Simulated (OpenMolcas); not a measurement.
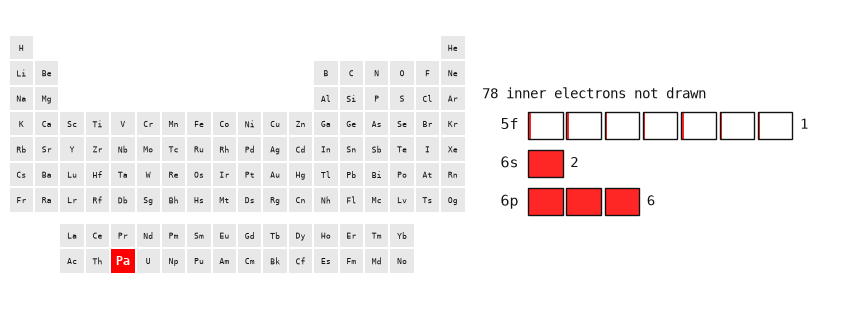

Figure 1. Left, the place of protactinium in the periodic table; right, the outer shells of the leading configuration of the lowest level: a box for each of the 2l + 1 orbitals, shaded by the share of the shell that is filled, with the electron count at the right.

## Multiconfigurational calculation for Pa⁴⁺

System: Pa⁴⁺, among 6 point charges of −1 e at 3.25 Å, octahedron (Oh), whose field is part of the energies.
Method: state-averaged CASSCF, active space 1 electron in the shell 5f, basis ANO-RCC-VTZP, DKH2 scalar Hamiltonian, spin-orbit coupling by RASSI with atomic mean-field integrals (OpenMolcas).

## Input
```
&GATEWAY
Coord
1

Pa 0.0 0.0 0.0
Basis=ANO-RCC-VTZP
Group=XYZ
NoMove
AngMom=0.0 0.0 0.0
AMFI
XField
3 Angstrom 0
3.250000 0.000000 0.000000 -1.000000
0.000000 3.250000 0.000000 -1.000000
0.000000 0.000000 3.250000 -1.000000
&SEWARD
&RASSCF
FileOrb=start.orb
Symmetry=2
Spin=2
nActEl=1 0 0
Inactive=21 22
Ras2=0 7
CIRoot=7 7 1
SDav=7
CIMx=300
Iter=120 100
PrWF=0.3
OrbListing=Nothing
MaxOrb=0
>>> COPY $Project.JobIph JOB001
&RASSI
NrOfJobIphs=1 7
1 2 3 4 5 6 7
IphNames
JOB001
EJob
SpinOrbit
DIPRint=1.0
SOCoupling=1000.0
Subsets=2
Property=9
'ANGMOM' 1 'ANGMOM' 2 'ANGMOM' 3 'MLTPL  1' 1 'MLTPL  1' 2 'MLTPL  1' 3
'AMFI' 1 'AMFI' 2 'AMFI' 3
SOProperty=3
'ANGMOM' 1 'ANGMOM' 2 'ANGMOM' 3
```

The file start.orb holds starting orbitals from an earlier step. A driver script formed the levels outside the program, from RASSI's spin-orbit matrix and the active-space energies, averaged over the components of each term or state.

## The program's output (extracts)
```
--- SEWARD ---
Basis set label: PA.ANO-RCC...9S8P6D4F2G1H.

      Electronic valence basis set:
      ------------------
      Associated Effective Charge  91.000000 au
      Associated Actual Charge     91.000000 au
      Nuclear Model: Point charge

      Shell  nPrim  nBasis  Cartesian Spherical Contaminant
         s      27       9        X
         p      24       8        X
         d      18       6                 X
         f      14       4                 X
         g       6       2                 X
         h       3       1                 X
                  Relativistic Douglas-Kroll-Hess integrals:
                    - DKH order of Hamiltonian: 2
                    - DKH order of Properties : 0
                  Atomic mean-field integrals
--- RASSCF ---
Wave function specifications:
      -----------------------------

      Number of closed shell electrons          86
      Number of electrons in active shells       1
      Max number of holes in RAS1 space          0
      Max nr of electrons in RAS3 space          0
      Number of inactive orbitals               43
      Number of active orbitals                  7
      Number of secondary orbitals              70
      Spin quantum number                      0.5
      State symmetry                             2
Orbital specifications:
      -----------------------

      Symmetry species                           1   2
                                                ag  au
      Frozen orbitals                            0   0
      Inactive orbitals                         21  22
      Active orbitals                            0   7
      RAS1 orbitals                              0   0
      RAS2 orbitals                              0   7
      RAS3 orbitals                              0   0
      Secondary orbitals                        36  34
      Deleted orbitals                           0   0
      Number of basis functions                 57  63
      Number of CSFs                             7
      Number of root(s) required                 7
      Iter CI   SX   CI       RASSCF       Energy    max ROT     max BLB   max BLB  Level Ln srch  Step   QN
          iter iter root      energy       change     param      element    value   shift minimum  type update
 Nr of preliminary CI iterations:   1
      Total energies have been shifted. Add               -27000.00 au
        1   1   10    0  -179.24221573    0.00E+00  -1.66E-01*  20  30 2  2.13E-01*  0.09   0.00    SX    NO
        2   1   10    0  -179.32698805   -8.48E-02*  4.30E-02   16  30 1  6.93E-02*  0.24   0.00    SX    NO
        3   1    9    0  -179.33379207   -6.80E-03*  1.30E-02   20  34 1 -1.89E-02*  0.20   0.00    SX    NO
        4   1    8    0  -179.33460768   -8.16E-04*  5.52E-03   16  30 1  8.61E-03*  0.22   0.00    SX    NO
        5   1    8    0  -179.33472481   -1.17E-04*  1.36E-03   18  32 1 -3.05E-03*  0.21   0.73    QN   YES
        6   1    6    0  -179.33474450   -1.97E-05*  5.88E-05   20  30 2  2.08E-04*  0.21   1.02    QN   YES
        7   1    5    0  -179.33474457   -6.11E-08* -1.81E-05   20  30 2  4.46E-05   0.21   1.31    QN   YES
        8   1    5    0  -179.33474457   -4.88E-09   5.54E-06   22  26 2  9.49E-06   0.21   1.05    QN   YES
      Convergence after  8 iterations
        9   1    5    0  -179.33474457   -1.64E-10   5.54E-06   22  26 2  3.64E-06   0.21   1.05    QN   YES
      Natural orbitals and occupation numbers for root  1
      sym 2:  -0.000000   1.000000   0.000000   0.000000   0.000000  -0.000000  -0.000000
      Natural orbitals and occupation numbers for root  2
      sym 2:   0.000000   0.000000   1.000000   0.000000   0.000000   0.000000   0.000000
      Natural orbitals and occupation numbers for root  3
      sym 2:   0.000000   0.000000   0.000000   0.000000  -0.000000   1.000000  -0.000000
::    RASSCF root number  1 Total energy: -27179.33597190
::    RASSCF root number  2 Total energy: -27179.33501662
::    RASSCF root number  3 Total energy: -27179.33501662
::    RASSCF root number  4 Total energy: -27179.33501662
::    RASSCF root number  5 Total energy: -27179.33406341
::    RASSCF root number  6 Total energy: -27179.33406341
::    RASSCF root number  7 Total energy: -27179.33406341
--- RASSI ---
SPIN-FREE ENERGIES:
  (Shifted by EMIN (a.u.) =     -27179.3359718985)

 SF State       Relative EMIN(au)   Rel lowest level(eV)    D:o, cm**(-1)      L_eff

     1             0.0000000000        0.0000000000              0.0000         3.0
     2             0.0009552766        0.0259943994            209.6590         3.0
     3             0.0009552766        0.0259943994            209.6590         3.0
     4             0.0009552766        0.0259943994            209.6590         3.0
     5             0.0019084894        0.0519326429            418.8650         3.0
     6             0.0019084894        0.0519326429            418.8650         3.0
     7             0.0019084894        0.0519326429            418.8650         3.0
     Dipole printing threshold changed to   1.00000000E+00
Eigenvalues of complex Hamiltonian:
   -----------------------------------
  (Shifted by EMIN (a.u.) =     -27179.3359718985)

 SO State       Relative EMIN(au)   Rel lowest level(eV)    D:o, cm**(-1)     J-value

     1            -0.0160465102        0.0000000000              0.0000         2.0
     2            -0.0160465102        0.0000000000              0.0000         2.0
     3            -0.0150584653        0.0268860718            216.8508         1.7
     4            -0.0150584653        0.0268860718            216.8508         1.7
     5            -0.0150584654        0.0268860693            216.8508         2.2
     6            -0.0150584654        0.0268860693            216.8508         2.2
     7             0.0128521086        0.7863714797           6342.5137         2.8
     8             0.0128521086        0.7863714797           6342.5137         2.8
     9             0.0137614843        0.8111168525           6542.0986         2.7
    10             0.0137614843        0.8111168525           6542.0986         2.7
    11             0.0137614842        0.8111168503           6542.0986         2.9
    12             0.0137614842        0.8111168503           6542.0986         2.8
    13             0.0143796617        0.8279383165           6677.7729         2.8
    14             0.0143796617        0.8279383165           6677.7729         2.8
Weights of the five most important spin-orbit-free states for each spin-orbit state.

 SO State  Total energy (au)           Spin-free states, spin, and weights
 -------------------------------------------------------------------------------------------------------
    1        -0.016047       1 0.5  0.4447    2 0.5  0.1851    4 0.5  0.1851    3 0.5  0.1851    5 0.5  0.0000
    2        -0.016047       1 0.5  0.4447    2 0.5  0.1851    4 0.5  0.1851    3 0.5  0.1851    5 0.5  0.0000
    3        -0.015058       7 0.5  0.4174    2 0.5  0.1899    5 0.5  0.1160    4 0.5  0.1014    6 0.5  0.0942
    4        -0.015058       7 0.5  0.4173    2 0.5  0.1899    5 0.5  0.1161    4 0.5  0.1013    6 0.5  0.0942
    5        -0.015058       6 0.5  0.3242    5 0.5  0.3024    3 0.5  0.1672    4 0.5  0.1468    2 0.5  0.0583
    6        -0.015058       6 0.5  0.3242    5 0.5  0.3024    3 0.5  0.1671    4 0.5  0.1469    2 0.5  0.0583
    7         0.012852       1 0.5  0.5553    3 0.5  0.1482    4 0.5  0.1482    2 0.5  0.1482    5 0.5  0.0000
    8         0.012852       1 0.5  0.5553    3 0.5  0.1482    4 0.5  0.1482    2 0.5  0.1482    5 0.5  0.0000
    9         0.013761       3 0.5  0.2930    4 0.5  0.2695    6 0.5  0.2135    5 0.5  0.1534    2 0.5  0.0652
   10         0.013761       3 0.5  0.2922    4 0.5  0.2701    6 0.5  0.2133    5 0.5  0.1537    2 0.5  0.0654
   11         0.013761       2 0.5  0.3530    7 0.5  0.2428    4 0.5  0.1483    3 0.5  0.1263    5 0.5  0.0946
   12         0.013761       2 0.5  0.3533    7 0.5  0.2428    4 0.5  0.1490    3 0.5  0.1254    5 0.5  0.0949
```

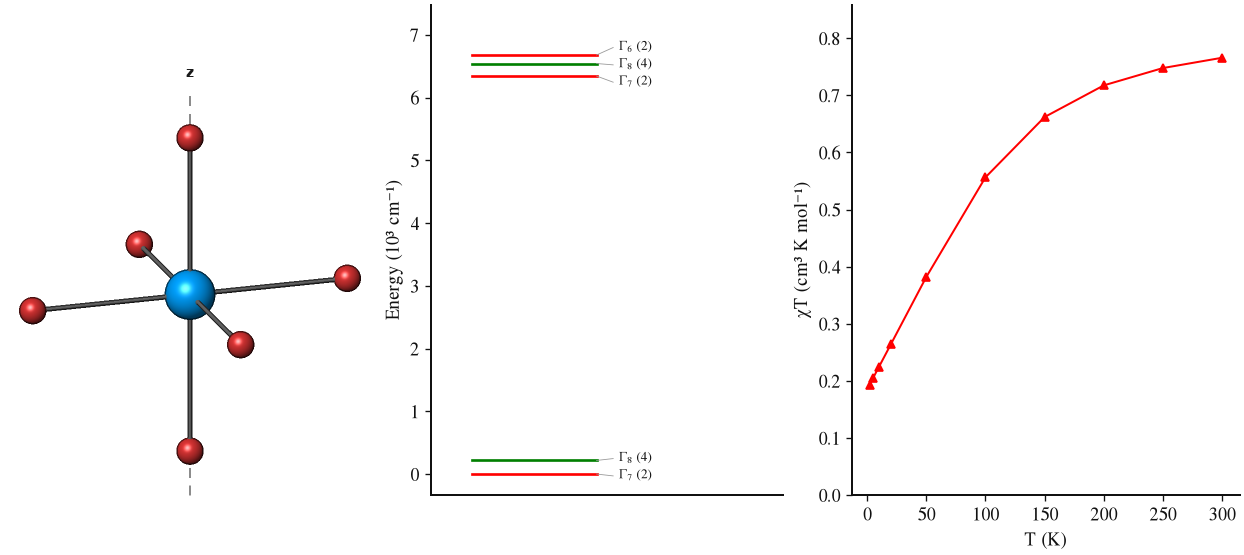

Figure 2. Pa⁴⁺ (5f) among 6 point charges of −1 e at 3.25 Å, arranged as: octahedron (Oh), with its levels and susceptibility. Labels give the representation in O, Td, D4 or D3 as the site allows (double group for half-integer spin) where it could be assigned and, in brackets, the degeneracy; spin-free states, where drawn, share the zero of the spin-orbit levels. Powder susceptibility by Van Vleck's formula. The ground level is Γ₇, a Kramers doublet, 100 % from states of spin multiplicity 2, effective J = 2.50, with |mJ| = 3/2 the largest share (83 %). Its principal g values are 1.41, 1.41 and 1.41, isotropic. The next level lies at 217 cm⁻¹ (Γ₈). The lowest J multiplet spreads over 217 cm⁻¹. χT is 0.193 cm³ K mol⁻¹ at 2 K and 0.766 at 300 K, an effective moment of 2.48 μB.

## Summary

| quantity | value |
| --- | --- |
| outcome | converged |
| energy of the lowest spin-free term | −27179.33597 hartree |
| energy of the lowest spin-orbit level | −27179.35202 hartree |
| largest spread among components of a term | 0.0 cm⁻¹ |
| hardware | 1 CPU thread, shared host |
| wall time | 6.5 s |

## Notes

Caveats: point charges have no covalency.
